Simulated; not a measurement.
## Molecular dynamics of BSi3NH9Cl (part 1 of 2)

The run: molecular dynamics of BSi3NH9Cl, SMILES BN([SiH2][SiH3])[SiH2]Cl. Method and program: RKS revPBE/6-31G*.

The geometry comes from this level: PBE0-D4/def2-TZVP. Figures and captions count atoms from 1; the log counts them from 0 in places.

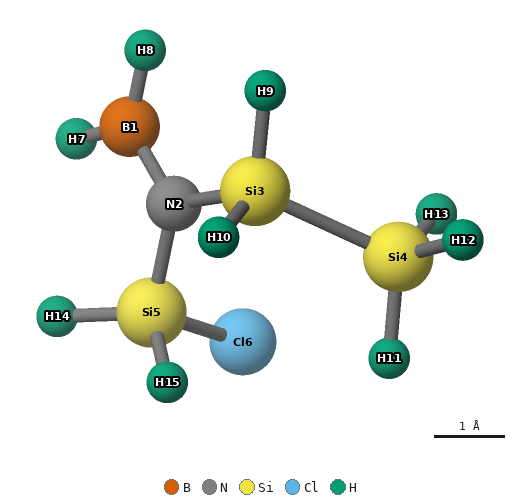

The structure as given in the input (ball-and-stick view, seen at a tilt; atoms are numbered from 1 in the order of the input). Bond lengths as drawn: B–H 1.20 Å, B–N 1.41 Å, Cl–Si 2.05 Å, H–Si 1.47 to 1.49 Å, N–Si 1.74 to 1.77 Å and Si–Si 2.35 Å.

**Input**
```yaml
crystal:
  periodic: [false, false, false]
  atoms:
    - {symbol: B, position_ang: [-0.031808, 1.036248, -2.044067]}
    - {symbol: N, position_ang: [0.341985, 0.574612, -0.761300]}
    - {symbol: Si, position_ang: [0.505484, -1.148233, -0.404366]}
    - {symbol: Si, position_ang: [-0.876579, -1.802976, 1.374276]}
    - {symbol: Si, position_ang: [0.553749, 1.743934, 0.505212]}
    - {symbol: Cl, position_ang: [-1.226495, 2.068970, 1.478289]}
    - {symbol: H, position_ang: [-0.156234, 2.215191, -2.227394]}
    - {symbol: H, position_ang: [-0.219411, 0.255420, -2.931896]}
    - {symbol: H, position_ang: [0.160338, -1.894796, -1.639069]}
    - {symbol: H, position_ang: [1.922422, -1.432624, -0.044771]}
    - {symbol: H, position_ang: [-0.489693, -1.106423, 2.629337]}
    - {symbol: H, position_ang: [-0.708612, -3.269487, 1.569349]}
    - {symbol: H, position_ang: [-2.301296, -1.511613, 1.068268]}
    - {symbol: H, position_ang: [1.012663, 3.030099, -0.051712]}
    - {symbol: H, position_ang: [1.491686, 1.191077, 1.509043]}
basis:
  gaussian: {orbitals: "6-31G*"}
hamiltonian: {xc: {name: revPBE}}
md: {timestep: 2 fs, n_steps: 20, ensemble: nvt_langevin, temperature: 700, initial_velocities: maxwell_boltzmann, friction: 0.01, seed: 588}
```

Command:
```bash
dft run in.yaml --threads 4 --pin off --events-out ev --progress --plain --max-ram 11315MiB
```

**Output**
```
Functional definition: revPBE
  name "revPBE"
  cite "Zhang & Yang, Phys. Rev. Lett. 80, 890 (1998) doi:10.1103/PhysRevLett.80.890"
  cite "Perdew, Burke & Ernzerhof, Phys. Rev. Lett. 77, 3865 (1996) doi:10.1103/PhysRevLett.77.3865"
  parameter kappa = 1.245
  parameter beta = 0.06672455060314922
  exchange = pbe_x(kappa = kappa, mu = beta*pi^2/3)
  correlation = pbe_c(beta = beta)
1566 factors; their error is unknown
mean field evaluation 1: about -38453.8604 eV, gradient 5.8e1 eV
mean field evaluation 2: about -38426.5848 eV, gradient 1.1e2 eV
mean field evaluation 4: about -38461.0541 eV, gradient 6.9e0 eV
mean field evaluation 8: about -38461.0645 eV, gradient 2.0e-1 eV
mean field evaluation 16: about -38461.0646 eV, gradient 1.8e-5 eV
mean field -38461.06460808 eV, -1413.4180545011 hartree, gradient 1.8e-5 eV, S^2 0.000000; 0 other end points of the search recorded, 0 dependent functions left out
the calculation of the forces begins
reference -38461.06466616 eV, -1413.4180566353 hartree; 40, 40 occupied and 84, 84 virtual orbitals, 1566 factors
md step     0: t =     0.00 fs  T =   653.3 K  F+E_penalty+E_count = -38461.06460808 eV  E_kin = 1.266748 eV  (28 SCF iters)
these checks for a lower state are left out or cut short: starts, cluster_reference, orbital_swaps, neighbouring_geometries, increment
1566 factors; their error is unknown
mean field -38460.77978288 eV, -1413.4075873679 hartree, gradient 2.5e-5 eV, S^2 0.000000; 0 other end points of the search recorded, 0 dependent functions left out
[... from here on the field's lines of each further geometry are left out, up to the last ...]
md step     1: t =     2.00 fs  T =   480.8 K  F+E_penalty+E_count = -38460.77978288 eV  E_kin = 0.932285 eV  (27 SCF iters)
md step     2: t =     4.00 fs  T =   320.1 K  F+E_penalty+E_count = -38460.50710366 eV  E_kin = 0.620585 eV  (29 SCF iters)
md step     3: t =     6.00 fs  T =   306.6 K  F+E_penalty+E_count = -38460.50535236 eV  E_kin = 0.594429 eV  (29 SCF iters)
md step     4: t =     8.00 fs  T =   325.4 K  F+E_penalty+E_count = -38460.46275240 eV  E_kin = 0.630900 eV  (28 SCF iters)
md step     5: t =    10.00 fs  T =   262.8 K  F+E_penalty+E_count = -38460.33997532 eV  E_kin = 0.509615 eV  (28 SCF iters)
md step     6: t =    12.00 fs  T =   300.9 K  F+E_penalty+E_count = -38460.40168827 eV  E_kin = 0.583363 eV  (27 SCF iters)
md step     7: t =    14.00 fs  T =   295.8 K  F+E_penalty+E_count = -38460.38176125 eV  E_kin = 0.573596 eV  (29 SCF iters)
md step     8: t =    16.00 fs  T =   355.4 K  F+E_penalty+E_count = -38460.54050229 eV  E_kin = 0.689162 eV  (30 SCF iters)
md step     9: t =    18.00 fs  T =   393.3 K  F+E_penalty+E_count = -38460.59289122 eV  E_kin = 0.762499 eV  (30 SCF iters)
md step    10: t =    20.00 fs  T =   324.9 K  F+E_penalty+E_count = -38460.47821592 eV  E_kin = 0.629904 eV  (31 SCF iters)
md step    11: t =    22.00 fs  T =   368.9 K  F+E_penalty+E_count = -38460.45632286 eV  E_kin = 0.715239 eV  (31 SCF iters)
md step    12: t =    24.00 fs  T =   452.7 K  F+E_penalty+E_count = -38460.60556943 eV  E_kin = 0.877769 eV  (30 SCF iters)
md step    13: t =    26.00 fs  T =   412.0 K  F+E_penalty+E_count = -38460.46458926 eV  E_kin = 0.798810 eV  (30 SCF iters)
md step    14: t =    28.00 fs  T =   364.8 K  F+E_penalty+E_count = -38460.25145380 eV  E_kin = 0.707383 eV  (29 SCF iters)
md step    15: t =    30.00 fs  T =   388.7 K  F+E_penalty+E_count = -38460.36511617 eV  E_kin = 0.753702 eV  (30 SCF iters)
md step    16: t =    32.00 fs  T =   415.9 K  F+E_penalty+E_count = -38460.31812338 eV  E_kin = 0.806305 eV  (30 SCF iters)
md step    17: t =    34.00 fs  T =   344.2 K  F+E_penalty+E_count = -38460.24631241 eV  E_kin = 0.667367 eV  (30 SCF iters)
md step    18: t =    36.00 fs  T =   472.7 K  F+E_penalty+E_count = -38460.42432221 eV  E_kin = 0.916438 eV  (29 SCF iters)
md step    19: t =    38.00 fs  T =   505.7 K  F+E_penalty+E_count = -38460.46841425 eV  E_kin = 0.980490 eV  (29 SCF iters)
the calculation of the forces begins
reference -38460.30864788 eV, -1413.3902734761 hartree; 40, 40 occupied and 84, 84 virtual orbitals, 1566 factors
1566 factors; their error is unknown
mean field evaluation 192: about -38460.3086 eV, gradient 4.4e-4 eV
mean field -38460.30858969 eV, -1413.3902713377 hartree, gradient 2.6e-5 eV, S^2 0.000000; 1 other end points of the search recorded, 0 dependent functions left out
the calculation of the forces begins
reference -38460.30864788 eV, -1413.3902734761 hartree; 40, 40 occupied and 84, 84 virtual orbitals, 1566 factors
md step    20: t =    40.00 fs  T =   439.1 K  F+E_penalty+E_count = -38460.30858969 eV  E_kin = 0.851435 eV  (29 SCF iters)
```

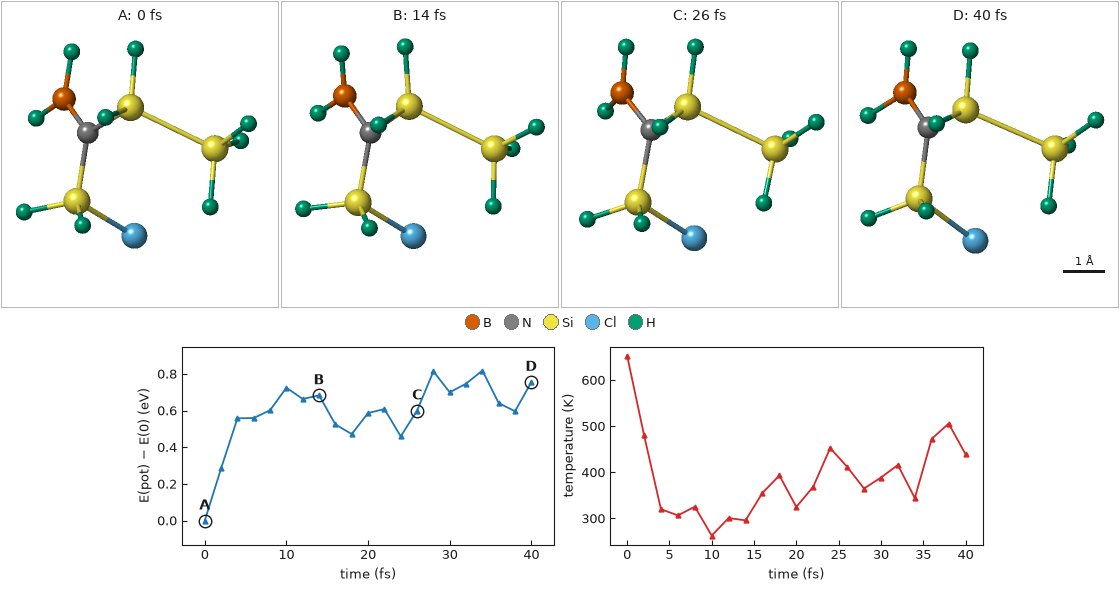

Frames of the molecular dynamics (ball-and-stick, seen at a tilt) above the curves, on which the letters mark them. The trajectory kept here has 21 frames over 40 fs. The temperature starts at 653 K, ranges from 263 to 653 K and averages 408 K over the second half. The potential energy ends 0.756 eV above its first value. After an unweighted best fit of the last frame on the first, the root-mean-square displacement is 0.25 Å, and H9 has moved furthest (0.41 Å).

```
Total energy: -38460.30864788 eV, -1413.3902734761 hartree
Atom 0 at    -0.185116     1.026369    -2.163135 Å, force     1.705625     3.412780     2.105043 eV/Å
Atom 1 at     0.235907     0.576392    -0.869346 Å, force     0.497977    -0.234019     1.074976 eV/Å
Atom 2 at     0.719211    -1.137071    -0.331002 Å, force    -1.385207     0.139652    -0.087233 eV/Å
Atom 3 at    -0.882105    -1.734160     1.427216 Å, force     0.982713     0.166535    -0.310777 eV/Å
Atom 4 at     0.587843     1.671279     0.510806 Å, force    -0.596766    -1.958185     0.725623 eV/Å
Atom 5 at    -1.180127     2.174887     1.652081 Å, force     0.889507    -0.343426    -0.466074 eV/Å
Atom 6 at    -0.054687     2.309523    -2.338693 Å, force    -0.720576    -1.473959     0.115890 eV/Å
Atom 7 at    -0.286778     0.317346    -3.007366 Å, force    -0.649772    -1.866674    -2.193342 eV/Å
Atom 8 at     0.509228    -2.020587    -1.501012 Å, force    -0.097326    -0.176350    -0.370807 eV/Å
Atom 9 at     2.169153    -1.273241     0.000238 Å, force     0.102335     0.190690     0.151053 eV/Å
Atom 10 at    -0.271394    -1.153820     2.688687 Å, force    -0.380841    -0.146078    -0.074274 eV/Å
Atom 11 at    -1.004531    -3.231640     1.562342 Å, force    -0.050314     0.125496     0.007331 eV/Å
Atom 12 at    -2.191338    -1.095889     1.056125 Å, force     0.049170    -0.107967     0.132681 eV/Å
Atom 13 at     1.165127     2.920694     0.200958 Å, force     0.618833     1.524901    -0.594273 eV/Å
Atom 14 at     1.638247     0.815002     1.318696 Å, force    -0.965358     0.746601    -0.215816 eV/Å
Dipole moment:     0.276136    -0.249908     0.011470 e Å
```

**Trajectory as extended XYZ (Å, eV, eV/Å), 21 frames, from step=0 to step=20**
```
15
Properties=species:S:1:pos:R:3:forces:R:3 step=0 time_fs=0.0 energy=-38461.06461 temperature=653.3
B    -0.0318    1.0362   -2.0441   -0.1364   0.2029  -0.5277
N     0.3420    0.5746   -0.7613    0.0670  -0.0329  -0.1131
Si    0.5055   -1.1482   -0.4044   -0.0149  -0.5640   0.1970
Si   -0.8766   -1.8030    1.3743    0.0456  -0.0358  -0.0609
Si    0.5537    1.7439    0.5052    0.3452   0.3382   0.2417
Cl   -1.2265    2.0690    1.4783   -0.5835   0.2067   0.3588
H    -0.1562    2.2152   -2.2274   -0.0271   0.2385  -0.0695
H    -0.2194    0.2554   -2.9319   -0.0475  -0.1434  -0.2023
H     0.1603   -1.8948   -1.6391   -0.0388  -0.1548  -0.2160
H     1.9224   -1.4326   -0.0448    0.2729  -0.0764   0.0447
H    -0.4897   -1.1064    2.6293    0.0513   0.0865   0.2345
H    -0.7086   -3.2695    1.5693    0.0121  -0.2779   0.0557
H    -2.3013   -1.5116    1.0683   -0.2641   0.0297  -0.0343
H     1.0127    3.0301   -0.0517    0.1101   0.2541  -0.0981
H     1.4917    1.1911    1.5090    0.2081  -0.0715   0.1895
15
Properties=species:S:1:pos:R:3:forces:R:3 step=1 time_fs=2.0 energy=-38460.77978 temperature=480.8
B    -0.0482    1.0119   -2.0513    0.3929   3.0513   0.8342
N     0.3242    0.5738   -0.7516   -0.2273  -0.1103  -0.4951
Si    0.5039   -1.1474   -0.4073    0.7659  -0.8115  -0.2131
Si   -0.8731   -1.8018    1.3679   -0.2896   0.2824   1.1647
Si    0.5505    1.7388    0.5131    0.4684   1.5022  -0.7129
Cl   -1.2147    2.0703    1.4794   -0.8523   0.3299   0.4756
H    -0.1432    2.2949   -2.2169   -0.0456  -1.5619   0.0349
H    -0.1302    0.2719   -2.9122   -0.3663  -1.1396  -1.4156
H     0.2312   -1.9065   -1.7024    0.0179   0.1551   0.4397
H     1.9708   -1.3472   -0.0316   -0.3486  -0.1337  -0.0577
H    -0.5418   -1.0574    2.7138   -0.0302  -0.5383  -0.9208
H    -0.7289   -3.2936    1.6031   -0.0993   0.2145  -0.0507
H    -2.3123   -1.4125    1.0907    0.2024  -0.2492  -0.0595
H     1.0427    3.0660   -0.1123   -0.2260  -0.7554   0.4775
H     1.4326    1.1716    1.5187    0.6378  -0.2356   0.4989
15
Properties=species:S:1:pos:R:3:forces:R:3 step=2 time_fs=4.0 energy=-38460.50710 temperature=320.1
B    -0.0635    1.0008   -2.0554    0.7706   2.7935   0.5431
N     0.3076    0.5766   -0.7395   -0.4886  -0.2614  -1.0063
Si    0.5042   -1.1462   -0.4118    1.3163  -0.7373  -0.2074
Si   -0.8684   -1.8010    1.3649   -0.6194   0.2446   1.7156
Si    0.5485    1.7348    0.5204    0.7523   1.9443  -0.9299
Cl   -1.2040    2.0720    1.4823   -1.0916   0.4397   0.5839
H    -0.1318    2.3045   -2.2133   -0.1856  -1.8201  -0.0103
H    -0.0519    0.2503   -2.9502   -0.4010  -0.5878  -0.7270
H     0.3000   -1.8992   -1.7328   -0.0635   0.1848   0.5958
H     1.9997   -1.2811   -0.0240   -0.6715  -0.2148  -0.0977
H    -0.5977   -1.0246    2.7577    0.1001  -0.7834  -1.3448
H    -0.7448   -3.3195    1.6391   -0.1717   0.6775  -0.1747
H    -2.3095   -1.3305    1.1116    0.4386  -0.4819  -0.1243
H     1.0651    3.0831   -0.1450   -0.3807  -1.1804   0.7588
H     1.4012    1.1554    1.5454    0.6957  -0.2172   0.4252
15
Properties=species:S:1:pos:R:3:forces:R:3 step=3 time_fs=6.0 energy=-38460.50535 temperature=306.6
B    -0.0762    1.0039   -2.0554    1.2075   0.7359  -0.5909
N     0.2917    0.5804   -0.7310   -0.6066  -0.4164  -1.2597
Si    0.5078   -1.1465   -0.4165    1.4139  -0.4018   0.0290
Si   -0.8624   -1.7983    1.3657   -1.0146   0.1955   1.6220
Si    0.5483    1.7349    0.5261    1.0796   1.5205  -0.5284
Cl   -1.1952    2.0743    1.4854   -1.2684   0.5357   0.6704
H    -0.1345    2.2434   -2.2208   -0.3269  -0.8872  -0.1114
H     0.0186    0.2066   -3.0174   -0.5659   0.5556   0.7384
H     0.3650   -1.8766   -1.7359   -0.1893   0.0026   0.3785
H     1.9979   -1.2332   -0.0205   -0.5723  -0.2877  -0.0419
H    -0.6527   -1.0145    2.7443    0.3317  -0.7155  -1.1667
H    -0.7706   -3.3241    1.6722   -0.1756   0.8239  -0.2511
H    -2.3020   -1.2643    1.1260    0.5885  -0.6683  -0.1981
H     1.0780    3.0537   -0.1470   -0.3360  -0.9660   0.7085
H     1.3965    1.1461    1.5868    0.4344  -0.0269   0.0016
15
Properties=species:S:1:pos:R:3:forces:R:3 step=4 time_fs=8.0 energy=-38460.46275 temperature=325.4
B    -0.0850    1.0112   -2.0565    1.5638  -1.6675  -0.9830
N     0.2739    0.5835   -0.7311   -0.5460  -0.4768  -1.1051
Si    0.5140   -1.1487   -0.4200    1.2063   0.0595   0.3584
Si   -0.8570   -1.7938    1.3705   -1.2629   0.2819   0.9074
Si    0.5484    1.7397    0.5296    1.1764   0.2326   0.1891
Cl   -1.1883    2.0765    1.4887   -1.3965   0.6217   0.7395
H    -0.1646    2.1602   -2.2391   -0.4670   1.0170  -0.3194
H     0.0799    0.1834   -3.0597   -0.7486   1.0293   1.3841
H     0.4226   -1.8536   -1.7242   -0.3061  -0.2743  -0.0419
H     1.9828   -1.2031   -0.0229   -0.2532  -0.3187   0.0761
H    -0.6961   -1.0227    2.6897    0.6071  -0.3435  -0.4471
H    -0.8131   -3.2895    1.6950   -0.1198   0.4382  -0.2133
H    -2.2813   -1.2154    1.1415    0.5132  -0.7387  -0.3138
H     1.0806    2.9833   -0.1256   -0.0315  -0.0752   0.3052
H     1.4061    1.1379    1.6324    0.0649   0.2147  -0.5362
15
Properties=species:S:1:pos:R:3:forces:R:3 step=5 time_fs=10.0 energy=-38460.33998 temperature=262.8
B    -0.0908    1.0138   -2.0648    1.6903  -2.5540  -0.6349
N     0.2536    0.5879   -0.7378   -0.3652  -0.5223  -0.7463
Si    0.5223   -1.1520   -0.4240    0.8957   0.4681   0.6028
Si   -0.8540   -1.7900    1.3782   -1.1278   0.2933  -0.3833
Si    0.5488    1.7454    0.5324    0.8944  -1.3709   0.8753
Cl   -1.1823    2.0794    1.4936   -1.4806   0.6798   0.8034
H    -0.2165    2.1182   -2.2697   -0.5848   2.0954  -0.4238
H     0.1215    0.2014   -3.0411   -0.7867   0.7652   1.0780
H     0.4630   -1.8513   -1.7136   -0.3532  -0.4361  -0.3331
H     1.9727   -1.1785   -0.0224    0.0262  -0.3288   0.1584
H    -0.7159   -1.0412    2.6220    0.8752   0.3245   0.7510
H    -0.8621   -3.2384    1.7011   -0.0636  -0.3358  -0.0605
H    -2.2426   -1.1952    1.1561    0.0997  -0.6155  -0.4666
H     1.0692    2.9171   -0.1028    0.4795   1.1460  -0.2955
H     1.4184    1.1283    1.6662   -0.1991   0.3912  -0.9248
15
Properties=species:S:1:pos:R:3:forces:R:3 step=6 time_fs=12.0 energy=-38460.40169 temperature=300.9
B    -0.0915    1.0075   -2.0793    1.0316   0.3569   0.3527
N     0.2353    0.5924   -0.7461   -0.1388  -0.5394  -0.4109
Si    0.5327   -1.1551   -0.4275    0.6883   0.5955   0.5508
Si   -0.8533   -1.7866    1.3859   -0.5553  -0.0108  -1.3885
Si    0.5505    1.7475    0.5388    0.6279  -1.7064   0.5951
Cl   -1.1779    2.0830    1.4994   -1.5227   0.7016   0.8513
H    -0.2832    2.1652   -2.3162   -0.2753   0.2823   0.0171
H     0.1284    0.2519   -2.9707   -0.4912  -0.4417  -0.4030
H     0.4901   -1.8775   -1.7138   -0.3435  -0.3344  -0.2323
H     1.9764   -1.1642   -0.0167    0.0996  -0.3147   0.1618
H    -0.7001   -1.0519    2.5808    1.0336   0.8548   1.6816
H    -0.9101   -3.2093    1.6954   -0.0222  -0.8522   0.0676
H    -2.1962   -1.2041    1.1624   -0.6073  -0.2799  -0.6077
H     1.0694    2.9050   -0.0987    0.5888   1.3688  -0.3997
H     1.4134    1.1307    1.6632   -0.1135   0.3197  -0.8357
```

Time and hardware: the run behind this (15 atoms in its input) took 15 s of wall time on 4 threads of AMD EPYC 9R45. The host was shared, so the time is rough. The program was a development build.
